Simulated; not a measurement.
**GeN+ (triplet): r2SCAN0, wB97M-V over a scan of the distance Ge1–N2, cc-pVDZ**

How well do these functionals follow the top wave-function level for GeN+ (triplet) over a scan of the distance Ge1–N2?

Computed with an electronic-structure code, Gaussian basis. Level: cc-pVDZ, all electrons in the functionals.

To be run: r2SCAN0, wB97M-V, at 1.500 Å; 1.729 Å; 1.901 Å; 2.111 Å; 2.363 Å; 2.638 Å; 3.094 Å; 3.478 Å; 4.132 Å; 5.019 Å; 6.577 Å.

3 further runs of the same task are left out: 2 for a known fault of the program, 1 that didn't finish. Runs told in other sessions of the task aren't counted.

## (1) What is computed

The geometry derives from a PBE0/def2-TZVP stationary point (not a proven minimum). One bond is set to the value named and the two fragments are kept rigid. No spin-orbit coupling is included. The filled d shell of Ge may be among the frozen orbitals whatever the setting's name suggests.

2 atoms, charge 1, spin multiplicity 3.

Atoms are counted from 1 here; the program's logs count them from 0.

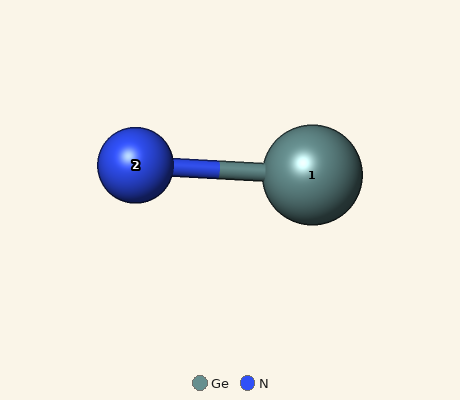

The structure; germanium teal, nitrogen blue; atoms are numbered from 1 in the order of the file.

No dispersion term is added; wB97M-V holds VV10 nonlocal correlation.

The geometry shown and the zero of energy belong to the point 1.901 Å. The yardstick, FCI, and other wave-function levels (R restricted, U unrestricted, valence and pair active spaces) come from earlier runs.

## (2) r2SCAN0, 1.500 Å

Input file in.yaml:

```yaml
crystal:
  periodic: [false, false, false]
  atoms:
    - {symbol: Ge, position_ang: [0.000000, 0.000000, 0.000000]}
    - {symbol: N, position_ang: [0.000000, 0.000000, 1.500000]}
basis:
  gaussian: {orbitals: cc-pVDZ}
total_charge: 1
magnetization: {spin_polarized: true, initial_magnetization: 2}
hamiltonian: {xc: {name: r2SCAN0}}
```

Started as:

```bash
> dft run in.yaml --threads 1 --pin off --events-out ev --progress --plain --max-ram 4096MiB --backend cpu
```

The log of the run:

```text
Functional definition: r2SCAN0
  name "r2SCAN0"
  cite "Bursch, Neugebauer, Ehlert & Grimme, J. Chem. Phys. 156, 134105 (2022) doi:10.1063/5.0086040"
  cite "Furness, Kaplan, Ning, Perdew & Sun, J. Phys. Chem. Lett. 11, 8208 (2020) doi:10.1021/acs.jpclett.0c02405"
  cite "Furness, Kaplan, Ning, Perdew & Sun, J. Phys. Chem. Lett. 11, 9248 (2020) doi:10.1021/acs.jpclett.0c03077"
  parent r2scan
  parameter a = 0.25
  parameter k0 = 0.174
  parameter k1 = 0.065
  parameter a1 = 4.9479
  exchange = (1 - a)*r2scan_x(k0 = k0, k1 = k1, a1 = a1) + a*exact_x
  correlation = r2scan_c
470 factors; integrals over basis functions are off by at most 6.2e-4 eV
mean field evaluation 1: about -57974.4750 eV, gradient 5.4e1 eV
mean field evaluation 2: about -57906.9702 eV, gradient 1.0e2 eV
mean field evaluation 4: about -57990.4779 eV, gradient 4.6e0 eV
mean field evaluation 8: about -57990.6813 eV, gradient 2.1e-1 eV
mean field evaluation 16: about -57990.7031 eV, gradient 1.4e-3 eV
mean field evaluation 32: about -57990.1077 eV, gradient 4.3e0 eV
mean field -57990.70314616 eV, -2131.1190331111 hartree, gradient 1.7e-5 eV, S^2 2.021415; 2 other end points of the search recorded, 0 dependent functions left out
reference -57990.70315244 eV, -2131.1190333419 hartree; 20, 18 occupied and 21, 23 virtual orbitals, 470 factors
Total energy: -57990.70315244 eV, -2131.1190333419 hartree
```

Wall time 3.7 s (1 thread of AMD EPYC 7R13, shared host).

From the report: ⟨S²⟩ of the determinant 2.021 (pure triplet: 2.00).

## (3) r2SCAN0, 1.729 Å

in.yaml: that of step 2 with these lines changed.

```diff
@@ -4,3 +4,3 @@
     - {symbol: Ge, position_ang: [0.000000, 0.000000, 0.000000]}
-    - {symbol: N, position_ang: [0.000000, 0.000000, 1.500000]}
+    - {symbol: N, position_ang: [0.000000, 0.000000, 1.729000]}
 basis:
```

The command is unchanged.

The log of the run, shortened:

```text
Functional definition: r2SCAN0
  name "r2SCAN0"
  cite "Bursch, Neugebauer, Ehlert & Grimme, J. Chem. Phys. 156, 134105 (2022) doi:10.1063/5.0086040"
  cite "Furness, Kaplan, Ning, Perdew & Sun, J. Phys. Chem. Lett. 11, 8208 (2020) doi:10.1021/acs.jpclett.0c02405"
  cite "Furness, Kaplan, Ning, Perdew & Sun, J. Phys. Chem. Lett. 11, 9248 (2020) doi:10.1021/acs.jpclett.0c03077"
  parent r2scan
[...]
465 factors; integrals over basis functions are off by at most 4.8e-4 eV
[...]
mean field -57992.42055908 eV, -2131.1821468717 hartree, gradient 9.5e-6 eV, S^2 2.045522; 4 other end points of the search recorded, 0 dependent functions left out
reference -57992.42056541 eV, -2131.1821471044 hartree; 20, 18 occupied and 21, 23 virtual orbitals, 465 factors
Total energy: -57992.42056541 eV, -2131.1821471044 hartree
```

It took 9.5 s on 1 thread of AMD EPYC 7R13, shared host.

From the report: ⟨S²⟩ of the determinant 2.046 (pure triplet: 2.00).

## (4) r2SCAN0, 1.901 Å

in.yaml: that of step 3 with these lines changed.

```diff
@@ -4,3 +4,3 @@
     - {symbol: Ge, position_ang: [0.000000, 0.000000, 0.000000]}
-    - {symbol: N, position_ang: [0.000000, 0.000000, 1.729000]}
+    - {symbol: N, position_ang: [0.000000, 0.000000, 1.901100]}
 basis:
```

Launched as before.

The log of the run, shortened:

```text
Functional definition: r2SCAN0
  name "r2SCAN0"
  cite "Bursch, Neugebauer, Ehlert & Grimme, J. Chem. Phys. 156, 134105 (2022) doi:10.1063/5.0086040"
  cite "Furness, Kaplan, Ning, Perdew & Sun, J. Phys. Chem. Lett. 11, 8208 (2020) doi:10.1021/acs.jpclett.0c02405"
  cite "Furness, Kaplan, Ning, Perdew & Sun, J. Phys. Chem. Lett. 11, 9248 (2020) doi:10.1021/acs.jpclett.0c03077"
  parent r2scan
[...]
465 factors; integrals over basis functions are off by at most 4.7e-4 eV
[...]
mean field -57992.78938128 eV, -2131.1957008374 hartree, gradient 1.2e-6 eV, S^2 2.010388; 3 other end points of the search recorded, 0 dependent functions left out
reference -57992.78938761 eV, -2131.1957010701 hartree; 20, 18 occupied and 21, 23 virtual orbitals, 465 factors
Total energy: -57992.78938761 eV, -2131.1957010701 hartree
```

Wall time 6.5 s (1 thread of AMD EPYC 7R13, shared host).

From the report: ⟨S²⟩ of the determinant 2.010 (pure triplet: 2.00).

## (5) r2SCAN0, 2.111 Å

in.yaml: that of step 4 with these lines changed.

```diff
@@ -4,3 +4,3 @@
     - {symbol: Ge, position_ang: [0.000000, 0.000000, 0.000000]}
-    - {symbol: N, position_ang: [0.000000, 0.000000, 1.901100]}
+    - {symbol: N, position_ang: [0.000000, 0.000000, 2.111000]}
 basis:
```

Same command.

The log of the run, shortened:

```text
Functional definition: r2SCAN0
  name "r2SCAN0"
  cite "Bursch, Neugebauer, Ehlert & Grimme, J. Chem. Phys. 156, 134105 (2022) doi:10.1063/5.0086040"
  cite "Furness, Kaplan, Ning, Perdew & Sun, J. Phys. Chem. Lett. 11, 8208 (2020) doi:10.1021/acs.jpclett.0c02405"
  cite "Furness, Kaplan, Ning, Perdew & Sun, J. Phys. Chem. Lett. 11, 9248 (2020) doi:10.1021/acs.jpclett.0c03077"
  parent r2scan
[...]
465 factors; integrals over basis functions are off by at most 5.8e-4 eV
[...]
mean field -57992.53250418 eV, -2131.1862607781 hartree, gradient 1.8e-5 eV, S^2 2.029728; 3 other end points of the search recorded, 0 dependent functions left out
reference -57992.53251064 eV, -2131.1862610158 hartree; 20, 18 occupied and 21, 23 virtual orbitals, 465 factors
Total energy: -57992.53251064 eV, -2131.1862610158 hartree
```

It took 5.5 s on 1 thread of AMD EPYC 7R13, shared host.

From the report: ⟨S²⟩ of the determinant 2.030 (pure triplet: 2.00).

From 1.901 Å: +24.8 kJ/mol.

## (6) r2SCAN0, 2.363 Å

in.yaml: that of step 5 with these lines changed.

```diff
@@ -4,3 +4,3 @@
     - {symbol: Ge, position_ang: [0.000000, 0.000000, 0.000000]}
-    - {symbol: N, position_ang: [0.000000, 0.000000, 2.111000]}
+    - {symbol: N, position_ang: [0.000000, 0.000000, 2.363000]}
 basis:
```

Launched as before.

The log of the run, shortened:

```text
Functional definition: r2SCAN0
  name "r2SCAN0"
  cite "Bursch, Neugebauer, Ehlert & Grimme, J. Chem. Phys. 156, 134105 (2022) doi:10.1063/5.0086040"
  cite "Furness, Kaplan, Ning, Perdew & Sun, J. Phys. Chem. Lett. 11, 8208 (2020) doi:10.1021/acs.jpclett.0c02405"
  cite "Furness, Kaplan, Ning, Perdew & Sun, J. Phys. Chem. Lett. 11, 9248 (2020) doi:10.1021/acs.jpclett.0c03077"
  parent r2scan
[...]
465 factors; integrals over basis functions are off by at most 5.1e-4 eV
[...]
mean field -57991.94832956 eV, -2131.1647927570 hartree, gradient 3.6e-6 eV, S^2 2.219003; 3 other end points of the search recorded, 0 dependent functions left out
reference -57991.94833622 eV, -2131.1647930018 hartree; 20, 18 occupied and 21, 23 virtual orbitals, 465 factors
Total energy: -57991.94833622 eV, -2131.1647930018 hartree
```

Run time: 7 s. Hardware: 1 thread of AMD EPYC 7R13, shared host.

From the report: ⟨S²⟩ of the determinant 2.219 (pure triplet: 2.00).

From 1.901 Å: +81.1 kJ/mol.

## (7) r2SCAN0, 2.638 Å

in.yaml: that of step 6 with these lines changed.

```diff
@@ -4,3 +4,3 @@
     - {symbol: Ge, position_ang: [0.000000, 0.000000, 0.000000]}
-    - {symbol: N, position_ang: [0.000000, 0.000000, 2.363000]}
+    - {symbol: N, position_ang: [0.000000, 0.000000, 2.638000]}
 basis:
```

The command is unchanged.

The log of the run, shortened:

```text
Functional definition: r2SCAN0
  name "r2SCAN0"
  cite "Bursch, Neugebauer, Ehlert & Grimme, J. Chem. Phys. 156, 134105 (2022) doi:10.1063/5.0086040"
  cite "Furness, Kaplan, Ning, Perdew & Sun, J. Phys. Chem. Lett. 11, 8208 (2020) doi:10.1021/acs.jpclett.0c02405"
  cite "Furness, Kaplan, Ning, Perdew & Sun, J. Phys. Chem. Lett. 11, 9248 (2020) doi:10.1021/acs.jpclett.0c03077"
  parent r2scan
[...]
465 factors; integrals over basis functions are off by at most 6.3e-4 eV
[...]
mean field -57991.52005799 eV, -2131.1490540669 hartree, gradient 8.5e-6 eV, S^2 2.590947; 7 other end points of the search recorded, 0 dependent functions left out
reference -57991.52006483 eV, -2131.1490543186 hartree; 20, 18 occupied and 21, 23 virtual orbitals, 465 factors
Total energy: -57991.52006483 eV, -2131.1490543186 hartree
```

Wall time 12 s (1 thread of AMD EPYC 7R13, shared host).

From the report: ⟨S²⟩ of the determinant 2.591 (pure triplet: 2.00). The determinant of r2SCAN0 (⟨S²⟩ 2.59) is far from a pure spin state, so its energy mixes those of several spin states; that is harmless only where they are near-degenerate.

From 1.901 Å: +122.5 kJ/mol.

## (8) r2SCAN0, 3.094 Å

in.yaml: that of step 7 with these lines changed.

```diff
@@ -4,3 +4,3 @@
     - {symbol: Ge, position_ang: [0.000000, 0.000000, 0.000000]}
-    - {symbol: N, position_ang: [0.000000, 0.000000, 2.638000]}
+    - {symbol: N, position_ang: [0.000000, 0.000000, 3.094000]}
 basis:
```

The command is unchanged.

The log of the run, shortened:

```text
Functional definition: r2SCAN0
  name "r2SCAN0"
  cite "Bursch, Neugebauer, Ehlert & Grimme, J. Chem. Phys. 156, 134105 (2022) doi:10.1063/5.0086040"
  cite "Furness, Kaplan, Ning, Perdew & Sun, J. Phys. Chem. Lett. 11, 8208 (2020) doi:10.1021/acs.jpclett.0c02405"
  cite "Furness, Kaplan, Ning, Perdew & Sun, J. Phys. Chem. Lett. 11, 9248 (2020) doi:10.1021/acs.jpclett.0c03077"
  parent r2scan
[...]
465 factors; integrals over basis functions are off by at most 6.8e-4 eV
[...]
mean field -57991.24508473 eV, -2131.1389489862 hartree, gradient 7.8e-6 eV, S^2 2.990223; 6 other end points of the search recorded, 0 dependent functions left out
reference -57991.24509161 eV, -2131.1389492391 hartree; 20, 18 occupied and 21, 23 virtual orbitals, 465 factors
Total energy: -57991.24509161 eV, -2131.1389492391 hartree
```

It took 12 s on 1 thread of AMD EPYC 7R13, shared host.

From the report: ⟨S²⟩ of the determinant 2.990 (pure triplet: 2.00). The determinant of r2SCAN0 (⟨S²⟩ 2.99) is far from a pure spin state, so its energy mixes those of several spin states; that is harmless only where they are near-degenerate.

From 1.901 Å: +149.0 kJ/mol.

## (9) r2SCAN0, 3.478 Å

in.yaml: that of step 8 with these lines changed.

```diff
@@ -4,3 +4,3 @@
     - {symbol: Ge, position_ang: [0.000000, 0.000000, 0.000000]}
-    - {symbol: N, position_ang: [0.000000, 0.000000, 3.094000]}
+    - {symbol: N, position_ang: [0.000000, 0.000000, 3.478000]}
 basis:
```

The command is unchanged.

The log of the run, shortened:

```text
Functional definition: r2SCAN0
  name "r2SCAN0"
  cite "Bursch, Neugebauer, Ehlert & Grimme, J. Chem. Phys. 156, 134105 (2022) doi:10.1063/5.0086040"
  cite "Furness, Kaplan, Ning, Perdew & Sun, J. Phys. Chem. Lett. 11, 8208 (2020) doi:10.1021/acs.jpclett.0c02405"
  cite "Furness, Kaplan, Ning, Perdew & Sun, J. Phys. Chem. Lett. 11, 9248 (2020) doi:10.1021/acs.jpclett.0c03077"
  parent r2scan
[...]
465 factors; integrals over basis functions are off by at most 6.1e-4 eV
[...]
mean field -57991.14607821 eV, -2131.1353105638 hartree, gradient 7.9e-6 eV, S^2 3.006807; 4 other end points of the search recorded, 0 dependent functions left out
reference -57991.14608537 eV, -2131.1353108266 hartree; 20, 18 occupied and 21, 23 virtual orbitals, 465 factors
Total energy: -57991.14608537 eV, -2131.1353108266 hartree
```

Run time: 8.5 s. Hardware: 1 thread of AMD EPYC 7R13, shared host.

From the report: ⟨S²⟩ of the determinant 3.007 (pure triplet: 2.00). The determinant of r2SCAN0 (⟨S²⟩ 3.01) is far from a pure spin state, so its energy mixes those of several spin states; that is harmless only where they are near-degenerate.

From 1.901 Å: +158.6 kJ/mol.

## (10) r2SCAN0, 4.132 Å

in.yaml: that of step 9 with these lines changed.

```diff
@@ -4,3 +4,3 @@
     - {symbol: Ge, position_ang: [0.000000, 0.000000, 0.000000]}
-    - {symbol: N, position_ang: [0.000000, 0.000000, 3.478000]}
+    - {symbol: N, position_ang: [0.000000, 0.000000, 4.132000]}
 basis:
```

Launched as before.

The log of the run, shortened:

```text
Functional definition: r2SCAN0
  name "r2SCAN0"
  cite "Bursch, Neugebauer, Ehlert & Grimme, J. Chem. Phys. 156, 134105 (2022) doi:10.1063/5.0086040"
  cite "Furness, Kaplan, Ning, Perdew & Sun, J. Phys. Chem. Lett. 11, 8208 (2020) doi:10.1021/acs.jpclett.0c02405"
  cite "Furness, Kaplan, Ning, Perdew & Sun, J. Phys. Chem. Lett. 11, 9248 (2020) doi:10.1021/acs.jpclett.0c03077"
  parent r2scan
[...]
466 factors; integrals over basis functions are off by at most 2.6e-4 eV
[...]
mean field -57991.06289097 eV, -2131.1322534888 hartree, gradient 7.0e-6 eV, S^2 3.008244; 3 other end points of the search recorded, 0 dependent functions left out
reference -57991.06289852 eV, -2131.1322537665 hartree; 20, 18 occupied and 21, 23 virtual orbitals, 466 factors
Total energy: -57991.06289852 eV, -2131.1322537665 hartree
```

It took 12 s on 1 thread of AMD EPYC 7R13, shared host.

From the report: ⟨S²⟩ of the determinant 3.008 (pure triplet: 2.00). The determinant of r2SCAN0 (⟨S²⟩ 3.01) is far from a pure spin state, so its energy mixes those of several spin states; that is harmless only where they are near-degenerate.

From 1.901 Å: +166.6 kJ/mol.

## (11) r2SCAN0, 5.019 Å

in.yaml: that of step 10 with these lines changed.

```diff
@@ -4,3 +4,3 @@
     - {symbol: Ge, position_ang: [0.000000, 0.000000, 0.000000]}
-    - {symbol: N, position_ang: [0.000000, 0.000000, 4.132000]}
+    - {symbol: N, position_ang: [0.000000, 0.000000, 5.019000]}
 basis:
```

The command is unchanged.

The log of the run, shortened:

```text
Functional definition: r2SCAN0
  name "r2SCAN0"
  cite "Bursch, Neugebauer, Ehlert & Grimme, J. Chem. Phys. 156, 134105 (2022) doi:10.1063/5.0086040"
  cite "Furness, Kaplan, Ning, Perdew & Sun, J. Phys. Chem. Lett. 11, 8208 (2020) doi:10.1021/acs.jpclett.0c02405"
  cite "Furness, Kaplan, Ning, Perdew & Sun, J. Phys. Chem. Lett. 11, 9248 (2020) doi:10.1021/acs.jpclett.0c03077"
  parent r2scan
[...]
465 factors; integrals over basis functions are off by at most 2.4e-4 eV
[...]
mean field -57991.03000705 eV, -2131.1310450272 hartree, gradient 9.4e-6 eV, S^2 3.008312; 4 other end points of the search recorded, 0 dependent functions left out
reference -57991.03001493 eV, -2131.1310453167 hartree; 20, 18 occupied and 21, 23 virtual orbitals, 465 factors
Total energy: -57991.03001493 eV, -2131.1310453167 hartree
```

Run time: 12 s. Hardware: 1 thread of AMD EPYC 7R13, shared host.

From the report: ⟨S²⟩ of the determinant 3.008 (pure triplet: 2.00). The determinant of r2SCAN0 (⟨S²⟩ 3.01) is far from a pure spin state, so its energy mixes those of several spin states; that is harmless only where they are near-degenerate.

From 1.901 Å: +169.8 kJ/mol.

## (12) r2SCAN0, 6.577 Å

in.yaml: that of step 11 with these lines changed.

```diff
@@ -4,3 +4,3 @@
     - {symbol: Ge, position_ang: [0.000000, 0.000000, 0.000000]}
-    - {symbol: N, position_ang: [0.000000, 0.000000, 5.019000]}
+    - {symbol: N, position_ang: [0.000000, 0.000000, 6.577000]}
 basis:
```

The command is unchanged.

The log of the run, shortened:

```text
Functional definition: r2SCAN0
  name "r2SCAN0"
  cite "Bursch, Neugebauer, Ehlert & Grimme, J. Chem. Phys. 156, 134105 (2022) doi:10.1063/5.0086040"
  cite "Furness, Kaplan, Ning, Perdew & Sun, J. Phys. Chem. Lett. 11, 8208 (2020) doi:10.1021/acs.jpclett.0c02405"
  cite "Furness, Kaplan, Ning, Perdew & Sun, J. Phys. Chem. Lett. 11, 9248 (2020) doi:10.1021/acs.jpclett.0c03077"
  parent r2scan
[...]
465 factors; integrals over basis functions are off by at most 2.8e-5 eV
[...]
mean field -57991.02175164 eV, -2131.1307416464 hartree, gradient 5.5e-6 eV, S^2 3.008307; 5 other end points of the search recorded, 0 dependent functions left out
reference -57991.02176040 eV, -2131.1307419684 hartree; 20, 18 occupied and 21, 23 virtual orbitals, 465 factors
Total energy: -57991.02176040 eV, -2131.1307419684 hartree
```

It took 16 s on 1 thread of AMD EPYC 7R13, shared host.

From the report: ⟨S²⟩ of the determinant 3.008 (pure triplet: 2.00). The determinant of r2SCAN0 (⟨S²⟩ 3.01) is far from a pure spin state, so its energy mixes those of several spin states; that is harmless only where they are near-degenerate.

From 1.901 Å: +170.6 kJ/mol.

## (13) wB97M-V, 1.500 Å

Input file in.yaml:

```yaml
crystal:
  periodic: [false, false, false]
  atoms:
    - {symbol: Ge, position_ang: [0.000000, 0.000000, 0.000000]}
    - {symbol: N, position_ang: [0.000000, 0.000000, 1.500000]}
basis:
  gaussian: {orbitals: cc-pVDZ}
total_charge: 1
magnetization: {spin_polarized: true, initial_magnetization: 2}
hamiltonian: {xc: {name: wB97M-V}}
output: {orbitals: {seedname: orbitals}}
```

Launched as before.

The log of the run, shortened:

```text
Functional definition: wB97M-V
  name "wB97M-V"
  cite "Mardirossian & Head-Gordon, J. Chem. Phys. 144, 214110 (2016) doi:10.1063/1.4952647"
  cite "Becke, J. Chem. Phys. 107, 8554 (1997) doi:10.1063/1.475007"
  cite "Vydrov & Van Voorhis, J. Chem. Phys. 133, 244103 (2010) doi:10.1063/1.3521275"
  # Of w^i u^j: cxij and so on, Table III.
[...]
  gx(w, u) = 1 - cx + cx01*u + cx10*w
  gss(w, u) = css00 + css04*u^4 + css10*w + css20*w^2 + css43*w^4*u^3
  gos(w, u) = cos00 + cos10*w + (cos20 + cos21*u)*w^2 + (cos60 + cos61*u)*w^6
[...]
      + integral(e_c_pw_mod_opposite_spin*gos(b97_w_opposite, b97_u_opposite)) + vv10(b, c)
470 factors; integrals over basis functions are off by at most 6.2e-4 eV
112 factors; integrals over basis functions are off by at most 4.8e-6 eV
[...]
mean field -57989.20665648 eV, -2131.0640381296 hartree, gradient 3.1e-5 eV, S^2 2.015527; 1 other end points of the search recorded, 0 dependent functions left out
reference -57989.20668371 eV, -2131.0640391303 hartree; 20, 18 occupied and 21, 23 virtual orbitals, 470 factors
Total energy: -57989.20668371 eV, -2131.0640391303 hartree
```

It took 4.1 s on 1 thread of AMD EPYC 7R13, shared host.

From the report: ⟨S²⟩ of the determinant 2.016 (pure triplet: 2.00).

## (14) wB97M-V, 1.729 Å

in.yaml: that of step 13 with these lines changed.

```diff
@@ -4,3 +4,3 @@
     - {symbol: Ge, position_ang: [0.000000, 0.000000, 0.000000]}
-    - {symbol: N, position_ang: [0.000000, 0.000000, 1.500000]}
+    - {symbol: N, position_ang: [0.000000, 0.000000, 1.729000]}
 basis:
```

The command is unchanged.

The log of the run, shortened:

```text
Functional definition: wB97M-V
  name "wB97M-V"
  cite "Mardirossian & Head-Gordon, J. Chem. Phys. 144, 214110 (2016) doi:10.1063/1.4952647"
  cite "Becke, J. Chem. Phys. 107, 8554 (1997) doi:10.1063/1.475007"
  cite "Vydrov & Van Voorhis, J. Chem. Phys. 133, 244103 (2010) doi:10.1063/1.3521275"
  # Of w^i u^j: cxij and so on, Table III.
[...]
  gx(w, u) = 1 - cx + cx01*u + cx10*w
  gss(w, u) = css00 + css04*u^4 + css10*w + css20*w^2 + css43*w^4*u^3
  gos(w, u) = cos00 + cos10*w + (cos20 + cos21*u)*w^2 + (cos60 + cos61*u)*w^6
[...]
      + integral(e_c_pw_mod_opposite_spin*gos(b97_w_opposite, b97_u_opposite)) + vv10(b, c)
465 factors; integrals over basis functions are off by at most 4.8e-4 eV
112 factors; integrals over basis functions are off by at most 6.7e-6 eV
[...]
mean field -57991.03727139 eV, -2131.1313119868 hartree, gradient 4.4e-6 eV, S^2 2.017067; 4 other end points of the search recorded, 0 dependent functions left out
reference -57991.03729783 eV, -2131.1313129584 hartree; 20, 18 occupied and 21, 23 virtual orbitals, 465 factors
Total energy: -57991.03729783 eV, -2131.1313129584 hartree
```

Run time: 11 s. Hardware: 1 thread of AMD EPYC 7R13, shared host.

From the report: ⟨S²⟩ of the determinant 2.017 (pure triplet: 2.00).

(Continued in part 2 of 2.)
